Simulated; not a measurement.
## Single-point calculation of Ta₂O₅

Ta₂O₅ (Cm, 21 atoms in the cell), computed with DFT PBEsol, scalar-relativistic, plane waves, PAW, no spin polarisation.

The structure derives from a Materials Project entry. It belongs to a series of runs on one base structure; here: the database's cell and atoms. Figures and captions count atoms from 1; the log counts them from 0 in places.

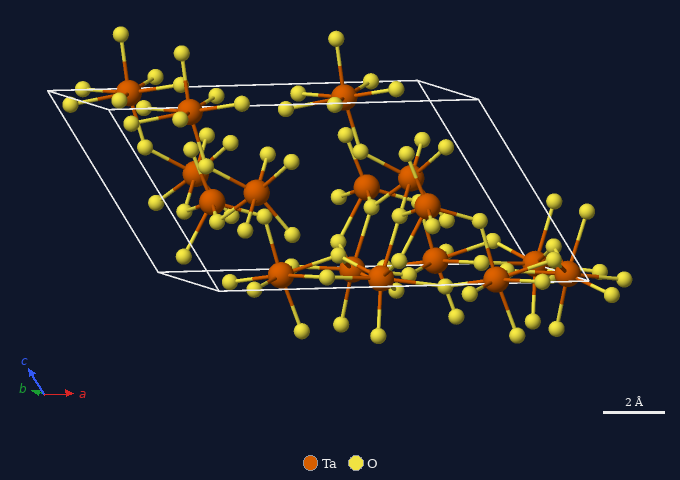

*The structure (ball-and-stick view of the cell 2 times as large as that of the calculation, set on its symmetry axes, seen at an oblique angle; bonded neighbours outside the cell are drawn too). An atom can appear more than once, as a periodic image.*

The input:
```yaml
crystal:
  lattice:
    - [6.3302818026, -3.4993525039, 0.0]
    - [6.3302818026, 3.4993525039, 0.0]
    - [-3.7831824217, 0.0, 6.0809999688]
  atoms:
    - { symbol: Ta, position: [0.77813898, 0.25031091, 0.98481918] }
    - { symbol: Ta, position: [0.78820361, 0.78820361, 0.0251664] }
    - { symbol: Ta, position: [0.25031091, 0.77813898, 0.98481918] }
    - { symbol: Ta, position: [0.74062032, 0.74062032, 0.47234404] }
    - { symbol: Ta, position: [0.30816036, 0.30816036, 0.57177829] }
    - { symbol: Ta, position: [0.24397888, 0.24397888, 0.97849452] }
    - { symbol: O, position: [0.96202356, 0.96202356, 0.07956646] }
    - { symbol: O, position: [0.83239466, 0.83239466, 0.3214548] }
    - { symbol: O, position: [0.63172327, 0.09359596, 0.64986082] }
    - { symbol: O, position: [0.8716974, 0.45512843, 0.96481052] }
    - { symbol: O, position: [0.56512729, 0.16371416, 0.03054151] }
    - { symbol: O, position: [0.71427035, 0.71427035, 0.70631622] }
    - { symbol: O, position: [0.81872585, 0.42846196, 0.28852985] }
    - { symbol: O, position: [0.47217312, 0.47217312, 0.86341516] }
    - { symbol: O, position: [0.27915047, 0.27915047, 0.2850848] }
    - { symbol: O, position: [0.45512843, 0.8716974, 0.96481052] }
    - { symbol: O, position: [0.16371416, 0.56512729, 0.03054151] }
    - { symbol: O, position: [0.42846196, 0.81872585, 0.28852985] }
    - { symbol: O, position: [0.09359596, 0.63172327, 0.64986082] }
    - { symbol: O, position: [0.19313415, 0.19313415, 0.6584376] }
    - { symbol: O, position: [0.05941293, 0.05941293, 0.88015357] }
basis:
  ecutwfc: 420
kpoints:
  mp_grid: { grid: [4, 4, 4] }
hamiltonian:
  xc: pbesol
scf:
  occupations: { method: gaussian, width: 0.02 }
output:
  forces: true
  stress: true
  eigenvalues: true
  populations: true
```

Hardware: 4 threads of Intel Xeon @ 2.50GHz (Skylake/Cascade Lake), 189 GiB of memory available, shared host.

Launch command:
```bash
dft run input.yaml --threads 4 --pin off --max-ram 10240MiB --backend cpu --events-out ev --progress --plain --runs-dir out
```

Log:
```
Engine: dft, x86_64-unknown-linux-gnu
Pseudopotentials: kind: paw
Pseudopotential: Ta, paw, valence charge 13, recommended cutoff 420 eV (normal), Ta.paw
Pseudopotential: O, paw, valence charge 6, recommended cutoff 420 eV (normal), O.paw
Functional definition: PBEsol
  exchange = pbesol_x
  correlation = pbesol_c
Crystal: 21 atoms, lattice volume = 269.411 Å³
Basis set: ecut = 420 eV, 5267 PW (Γ), exchange–correlation on 100×100×96 points (8 copies of the dense FFT grid, shifted against one another)
Bands: 105, of which v1, the nominal top of the filled ones, is band 84 counted from 1 (83 counted from 0)
Symmetry: 2 space group operations
Space group: Cm (ITA 8), of the structure as read, at distance tolerance 6.5e-5 Å
k-points: 24 of 64 (time reversal used)
Non-local potential: Ta, projectors of the file, l = 0: 3, l = 1: 2, l = 2: 2, l = 3: 1
Non-local potential: O, projectors of the file, l = 0: 2, l = 1: 2, l = 2: 1
PAW form: soft (Blöchl's): semilocal exchange-correlation on the pseudo side does not see the compensation charge
PAW frozen core: Ta, regenerated for the run's functional, and the local potential with it (the file was generated under x = pbe(κ = 0.804, μ = 0.2195149727645171), c = pbe(β = 0.06672455060314922))
PAW frozen core: O, regenerated for the run's functional, and the local potential with it (the file was generated under x = pbe(κ = 0.804, μ = 0.2195149727645171), c = pbe(β = 0.06672455060314922))
PAW one-centre angular grid: Ta, 590 points (default); XC on 64 Gauss nodes
PAW one-centre angular grid: O, 110 points (default); XC on 64 Gauss nodes
Initial density: superposition of atomic densities (neutral atoms: chi_scale 0, normalization atom), corrected by the library's trained network
Initial wavefunctions: pseudopotential atomic-orbital guess
Functional: x = pbesol(κ = 0.804, μ = 0.12345679012345678), c = pbesol(β = 0.046)
SCF iter   1: F=—  HF=-67273.284235 eV  |F-HF|=—  |Δ(HF+E_count)|=         —  Δρ=1.96e-2  dr2=9.58e-1  ethr=1.77e-3  ⟨swp⟩=7.0  Hψ=9594  notcnv=0  defer=177
preconditioner: auto → Resta (q_TF=auto, 2.522 Å⁻¹)  ε∞=5.8  [insulator: Δε(μ)=2.913 eV  Ē_g=11.350 eV  σ=0.020 eV  W_gap=1.00  n_scr=64 (ndim 8)  ℏωp=24.8 eV  f_vac=0.148  D(μ)=0.00/eV (n_scr^D=0)  ε∞_Penn≈5.8]
SCF iter   2: F=—  HF=-67273.091574 eV  |F-HF|=—  |Δ(HF+E_count)|=   1.93e-1  Δρ=6.03e-3  dr2=6.60e-2  ethr=5.70e-4  ⟨swp⟩=2.0  Hψ=4190  notcnv=0  defer=363
SCF iter   3: F=—  HF=-67273.079111 eV  |F-HF|=—  |Δ(HF+E_count)|=   1.25e-2  Δρ=1.93e-3  dr2=8.13e-3  ethr=3.93e-5  ⟨swp⟩=2.0  Hψ=3535  notcnv=0  defer=363
SCF iter   4: F=—  HF=-67273.079328 eV  |F-HF|=—  |Δ(HF+E_count)|=   2.18e-4  Δρ=9.30e-4  dr2=2.07e-3  ethr=4.84e-6  ⟨swp⟩=2.0  Hψ=3457  notcnv=0  defer=363
SCF iter   5: F=—  HF=-67273.079039 eV  |F-HF|=—  |Δ(HF+E_count)|=   2.90e-4  Δρ=2.33e-4  dr2=2.16e-4  ethr=1.23e-6  ⟨swp⟩=2.0  Hψ=3523  notcnv=0  defer=363
SCF iter   6: F=—  HF=-67273.079090 eV  |F-HF|=—  |Δ(HF+E_count)|=   5.11e-5  Δρ=1.15e-4  dr2=4.36e-5  ethr=1.28e-7  ⟨swp⟩=2.0  Hψ=3401  notcnv=0  defer=363
SCF iter   7: F=—  HF=-67273.078800 eV  |F-HF|=—  |Δ(HF+E_count)|=   2.90e-4  Δρ=6.79e-5  dr2=1.46e-5  ethr=2.59e-8  ⟨swp⟩=2.0  Hψ=3921  notcnv=0  defer=363
SCF iter   8: F=—  HF=-67273.078803 eV  |F-HF|=—  |Δ(HF+E_count)|=   3.24e-6  Δρ=2.29e-5  dr2=2.39e-6  ethr=8.69e-9  ⟨swp⟩=2.0  Hψ=3525  notcnv=0  defer=363
SCF iter   9: F=—  HF=-67273.078806 eV  |F-HF|=—  |Δ(HF+E_count)|=   3.02e-6  Δρ=1.69e-5  dr2=7.65e-7  ethr=1.42e-9  ⟨swp⟩=2.1  Hψ=3488  notcnv=0  defer=363
SCF iter  10: F=—  HF=-67273.078806 eV  |F-HF|=—  |Δ(HF+E_count)|=   1.60e-7  Δρ=7.39e-6  dr2=1.80e-7  ethr=4.56e-10  ⟨swp⟩=2.0  Hψ=3591  notcnv=0  defer=363
SCF iter  11: F=-67273.078806 eV  HF=-67273.078806 eV  |F-HF|=1.93e-8  |Δ(HF+E_count)|=   1.18e-7  Δρ=2.35e-6  dr2=2.11e-8  ethr=5.95e-11  ⟨swp⟩=13.0  Hψ=11229  notcnv=0
SCF 1 converged in 11 iterations: F = -67273.078806 eV  dr2 = 2.11e-8
  greatest PAW one-centre occupation: 1.000 electrons in one spin orbital (limit 2), on the Ta atom at site 4 (counted from 0), in its partial waves of l = 0
```

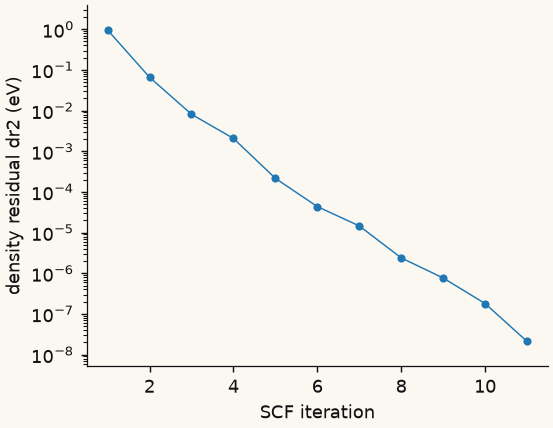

*Convergence of the self-consistent field: density residual dr2 against the SCF iteration.*

The residual falls at every step.

```
SCF converged after 11 iterations
Free energy (F): -67273.078806 eV
Harris-Foulkes:  -67273.078806 eV  (|F-HF|=1.93e-8)
Internal energy: -67273.078806 eV  (E = F + TS)
E sigma→0 (E₀):  -67273.078806 eV
Fermi energy:    9.237517 eV
--- Per-component energies (eV) ---
  E_band       = -1491.443976
  E_kinetic    = 4797.598060
  E_local      = -13304.653223  (includes V_loc(G=0)·N_el)
  E_nonlocal   = 825.948470
  E_hartree    = 5015.363433
  E_xc         = -2385.508667
  E_vxc        = -2612.870212  (∫ρ·V_xc dr)
  E_paw        = -51921.856130  (= ΣΔE_a)
  E_vpaw       = -1228.225605  (= ΣTr[D̂ρ^β])
  E_aug_tail   = 0.037715  (compensation charges beyond the density's cutoff)
  E_ewald      = -10301.819662
  E_core_change = 1.811197  (= ΣΔE_core)
  E_smearing   = -0.000000  (= −TS)
  E_closure    = -0.000000  (closes the sum)
  Σ components = -67273.078806   (vs F -67273.078806, Δ=0.00e0)
--- Forces (eV/Å), atoms counted from 1 ---
  atom   1  Ta    -0.02007043    -0.04249334     0.00722960
  atom   2  Ta     0.07657865     0.00000000    -0.07505009
  atom   3  Ta    -0.02007043     0.04249334     0.00722960
  atom   4  Ta    -0.03657893     0.00000000    -0.03799217
  atom   5  Ta    -0.03864916    -0.00000000     0.16157116
  atom   6  Ta    -0.02644604     0.00000000     0.02300604
  atom   7  O     -0.01792455     0.00000000    -0.03453715
  atom   8  O     -0.08262369     0.00000000    -0.03946675
  atom   9  O     -0.00921407     0.07608888     0.02356655
  atom  10  O     -0.00392942    -0.02413589     0.01867881
  atom  11  O     -0.01039024    -0.03656548    -0.02594752
  atom  12  O      0.05656608    -0.00000000     0.01526419
  atom  13  O      0.03752537     0.07522784    -0.04886266
  atom  14  O     -0.00058562     0.00000000    -0.02930810
  atom  15  O     -0.00698847    -0.00000000     0.02384592
  atom  16  O     -0.00392942     0.02413589     0.01867881
  atom  17  O     -0.01039024     0.03656548    -0.02594752
  atom  18  O      0.03752537    -0.07522784    -0.04886266
  atom  19  O     -0.00921407    -0.07608888     0.02356655
  atom  20  O      0.09241812    -0.00000000     0.03229534
  atom  21  O     -0.00362145     0.00000000     0.01103311
  max |Σ_I F_I| component: 1.26e-5 eV/Å
--- Stress (GPa, compression-positive) ---
       -1.770928      -0.000000       0.169405
       -0.000000      -2.115964       0.000000
        0.169405       0.000000      -1.509851
  P = ⅓ Tr σ = -1.7989 GPa (-17.989 kbar)
--- Band table (eV; the first three rows and the last of 24) ---
  k-point 0: bands = ["-59.8441", "-59.8380", "-59.8340", "-59.7719", "-59.5640", "-59.4714", "-26.7145", "-26.5350", "-26.5217", "-26.5165", "-26.4626", "-26.4150", "-26.3937", "-26.3675", "-26.3250", "-26.3181", "-26.2754", "-26.2577", "-26.2209", "-26.1070", "-26.0986", "-26.0860", "-26.0474", "-26.0007", "-10.9483", "-9.8001", "-9.6113", "-9.4066", "-9.3142", "-9.2345", "-9.0444", "-8.8521", "-8.8168", "-8.5477", "-8.4609", "-8.3415", "-8.1999", "-8.0698", "-7.5669", "1.7300", "1.7387", "2.0942", "2.2260", "2.3190", "2.5523", "2.5622", "2.7382", "2.8035", "3.0433", "3.0894", "3.2903", "3.4247", "3.7527", "3.8539", "4.3782", "4.4748", "4.6363", "4.6365", "4.8506", "5.0566", "5.0644", "5.1582", "5.3202", "5.4238", "5.5233", "5.6469", "5.7984", "5.8729", "6.0242", "6.1213", "6.1853", "6.2960", "6.3372", "6.3791", "6.5329", "6.6860", "6.8638", "6.8672", "6.9371", "7.0206", "7.1569", "7.2360", "7.3991", "7.5877", "10.9809", "11.1485", "11.5162", "11.6083", "11.8445", "11.8855", "12.1228", "12.1578", "12.4057", "12.4330", "12.8620", "12.9646", "13.4195", "13.6829", "13.8251", "13.8592", "14.0652", "14.0847", "14.3172", "14.4750", "14.8110"]
  k-point 1: bands = ["-59.8440", "-59.8380", "-59.8340", "-59.7720", "-59.5640", "-59.4715", "-26.7112", "-26.5294", "-26.5081", "-26.5078", "-26.4587", "-26.4150", "-26.3950", "-26.3686", "-26.3376", "-26.3327", "-26.2746", "-26.2577", "-26.1998", "-26.1144", "-26.0991", "-26.0864", "-26.0475", "-26.0238", "-10.9058", "-9.8067", "-9.5388", "-9.3719", "-9.2161", "-9.1103", "-8.9313", "-8.8174", "-8.8151", "-8.6701", "-8.5409", "-8.3752", "-8.3490", "-8.0800", "-7.8253", "1.8058", "1.8211", "2.2420", "2.2509", "2.3265", "2.5145", "2.8918", "2.9422", "3.0199", "3.0372", "3.2999", "3.3136", "3.4850", "3.7637", "3.8879", "4.1746", "4.3093", "4.4211", "4.4971", "4.6548", "4.7540", "5.0872", "5.1633", "5.3370", "5.4244", "5.4432", "5.5400", "5.7369", "5.8605", "5.8668", "5.9846", "6.0877", "6.1603", "6.2685", "6.3886", "6.5509", "6.6037", "6.8068", "6.8966", "7.0541", "7.0947", "7.3397", "7.3663", "7.4702", "7.6010", "10.9526", "11.1909", "11.5322", "11.6482", "11.8415", "11.9678", "12.2957", "12.3892", "12.4839", "12.5817", "12.7978", "12.9650", "13.2162", "13.6420", "13.7126", "13.8994", "13.9994", "14.2075", "14.4084", "14.7444", "14.7648"]
  k-point 2: bands = ["-59.8440", "-59.8380", "-59.8340", "-59.7720", "-59.5639", "-59.4715", "-26.7079", "-26.5236", "-26.4981", "-26.4935", "-26.4502", "-26.4150", "-26.3937", "-26.3707", "-26.3654", "-26.3405", "-26.2740", "-26.2576", "-26.1674", "-26.1257", "-26.1003", "-26.0868", "-26.0533", "-26.0476", "-10.8628", "-9.8165", "-9.4501", "-9.2962", "-9.0664", "-8.9748", "-8.9193", "-8.8215", "-8.6989", "-8.6901", "-8.6729", "-8.4143", "-8.3876", "-8.3368", "-8.0810", "1.9077", "1.9104", "2.2698", "2.2949", "2.3548", "2.5450", "2.9676", "2.9994", "3.2804", "3.2965", "3.5331", "3.6918", "3.8138", "3.8757", "3.8858", "3.9807", "4.2296", "4.2386", "4.2784", "4.4013", "4.4275", "4.4950", "5.1784", "5.2107", "5.2586", "5.4760", "5.5191", "5.6821", "5.7462", "5.8510", "5.9508", "6.0121", "6.0156", "6.1494", "6.2304", "6.4267", "6.6076", "6.9087", "6.9321", "7.2420", "7.3456", "7.4008", "7.4735", "7.5319", "7.6129", "10.8594", "11.4043", "11.4713", "11.6846", "11.9551", "11.9706", "12.4258", "12.4980", "12.6339", "12.7390", "12.9104", "13.0251", "13.0864", "13.2784", "13.4529", "13.9283", "13.9451", "14.2922", "14.5368", "14.7183", "15.2487"]
  k-point 23: bands = ["-59.8433", "-59.8388", "-59.8340", "-59.7719", "-59.5640", "-59.4715", "-26.7040", "-26.5329", "-26.5140", "-26.4695", "-26.4161", "-26.3912", "-26.3683", "-26.3681", "-26.3652", "-26.3285", "-26.3102", "-26.3025", "-26.1685", "-26.1339", "-26.1101", "-26.0859", "-26.0538", "-26.0528", "-10.7072", "-9.7679", "-9.7020", "-9.4360", "-9.3023", "-8.8864", "-8.7560", "-8.7220", "-8.6985", "-8.5277", "-8.4765", "-8.4175", "-8.3655", "-8.3529", "-8.3160", "1.4081", "1.5609", "1.9694", "2.1126", "2.3223", "2.4563", "2.8555", "2.9241", "3.2308", "3.2993", "3.5425", "3.6566", "3.7856", "3.8600", "4.0850", "4.3206", "4.4028", "4.5142", "4.5495", "4.8042", "4.8347", "4.8689", "5.1067", "5.2976", "5.3119", "5.4968", "5.5915", "5.6528", "5.8647", "5.9186", "6.0027", "6.0480", "6.1250", "6.3020", "6.4243", "6.4796", "6.4851", "6.5777", "6.7866", "6.9436", "7.2549", "7.4205", "7.4322", "7.5479", "7.5944", "11.2199", "11.3141", "11.3651", "11.3773", "11.7951", "12.0854", "12.2543", "12.5436", "12.5894", "12.6393", "12.7636", "12.9765", "13.0323", "13.1830", "13.2416", "13.5607", "13.8810", "14.5215", "14.6070", "14.6928", "15.1324"]
--- Löwdin populations: 21 sites ---
  site symbol       q [e]
     0     Ta     11.3016
     1     Ta     11.2808
     2     Ta     11.3016
     3     Ta     11.2968
     4     Ta     11.2699
     5     Ta     11.2818
     6      O      6.6095
     7      O      6.6043
     8      O      6.6775
     9      O      6.6461
    10      O      6.6616
    11      O      6.6118
    12      O      6.6082
    13      O      6.6164
    14      O      6.6399
    15      O      6.6461
    16      O      6.6616
    17      O      6.6082
    18      O      6.6775
    19      O      6.5960
    20      O      6.5977
  spilling = 0.004792 (of n_electrons = 168.000000)
```

File populations.tsv:
```
# site	symbol	l	j	q
# orbitals = lowdin
# n_electrons = 168.000000
# spilling = 0.004792
0	Ta	0_5S	-	1.968903
0	Ta	0_6S	-	0.481214
0	Ta	1_5P	-	5.982060
0	Ta	2_5D	-	2.869403
1	Ta	0_5S	-	1.971242
1	Ta	0_6S	-	0.476028
1	Ta	1_5P	-	5.982523
1	Ta	2_5D	-	2.850998
2	Ta	0_5S	-	1.968903
2	Ta	0_6S	-	0.481214
2	Ta	1_5P	-	5.982060
2	Ta	2_5D	-	2.869403
3	Ta	0_5S	-	1.970936
3	Ta	0_6S	-	0.470792
3	Ta	1_5P	-	5.979697
3	Ta	2_5D	-	2.875354
4	Ta	0_5S	-	1.972360
4	Ta	0_6S	-	0.436785
4	Ta	1_5P	-	5.973451
4	Ta	2_5D	-	2.887276
5	Ta	0_5S	-	1.971663
5	Ta	0_6S	-	0.480636
5	Ta	1_5P	-	5.982595
5	Ta	2_5D	-	2.846887
6	O	0_2S	-	1.706432
6	O	1_2P	-	4.903095
7	O	0_2S	-	1.741155
7	O	1_2P	-	4.863178
8	O	0_2S	-	1.727524
8	O	1_2P	-	4.949967
9	O	0_2S	-	1.724272
9	O	1_2P	-	4.921865
10	O	0_2S	-	1.735845
10	O	1_2P	-	4.925778
11	O	0_2S	-	1.732141
11	O	1_2P	-	4.879621
12	O	0_2S	-	1.728722
12	O	1_2P	-	4.879528
13	O	0_2S	-	1.688646
13	O	1_2P	-	4.927791
14	O	0_2S	-	1.725793
14	O	1_2P	-	4.914077
15	O	0_2S	-	1.724272
15	O	1_2P	-	4.921865
16	O	0_2S	-	1.735845
16	O	1_2P	-	4.925778
17	O	0_2S	-	1.728722
17	O	1_2P	-	4.879528
18	O	0_2S	-	1.727524
18	O	1_2P	-	4.949967
19	O	0_2S	-	1.749087
19	O	1_2P	-	4.846884
20	O	0_2S	-	1.716851
20	O	1_2P	-	4.880813
```

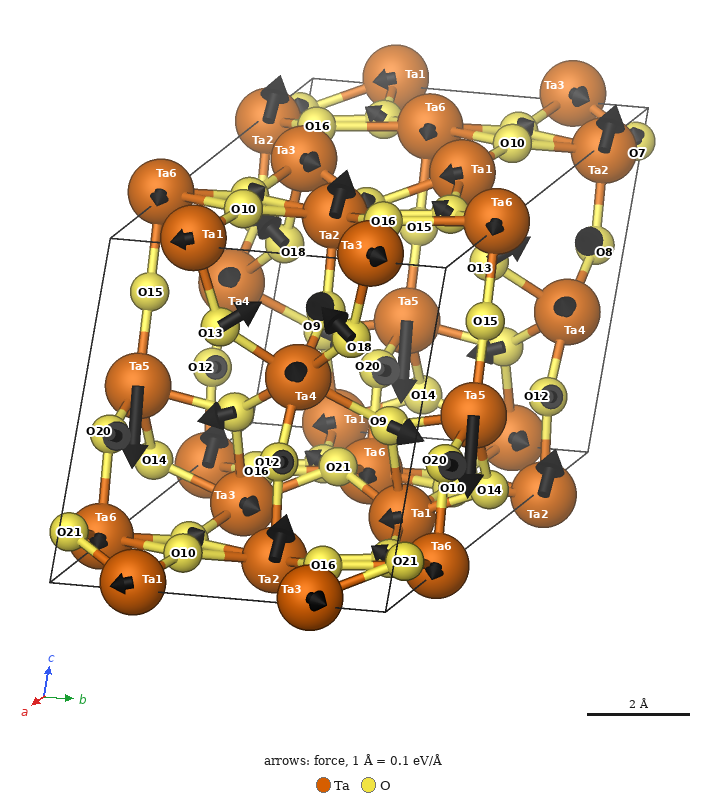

*Forces on the atoms as black arrows (ball-and-stick view of the cell 2 times as large as that of the calculation, set on its symmetry axes, seen slightly off an axis; atoms are numbered from 1 in the order of the input); the smallest are left out.*

The largest act on Ta5 (0.17 eV/Å); Ta2 (0.11 eV/Å); O13, O18, O20 (0.10 eV/Å); O8 (0.09 eV/Å), among others. The geometry is not a stationary point of this energy.

Key numbers:

- outcome: converged
- space group (tolerance 0.01 Å): Cm (8)
- electrons treated: 168
- free energy: −67273.0788 eV
- Fermi energy: 9.238 eV
- gap on the k-point mesh: 3.16 eV
- pressure: −1.80 GPa
- largest force (length of the vector): 0.166 eV/Å
- wall time: 43 s (CPU time 2.7 min)
- peak memory: 1.1 GiB

Remarks:

Spin–orbit coupling is left out, which matters for Ta.
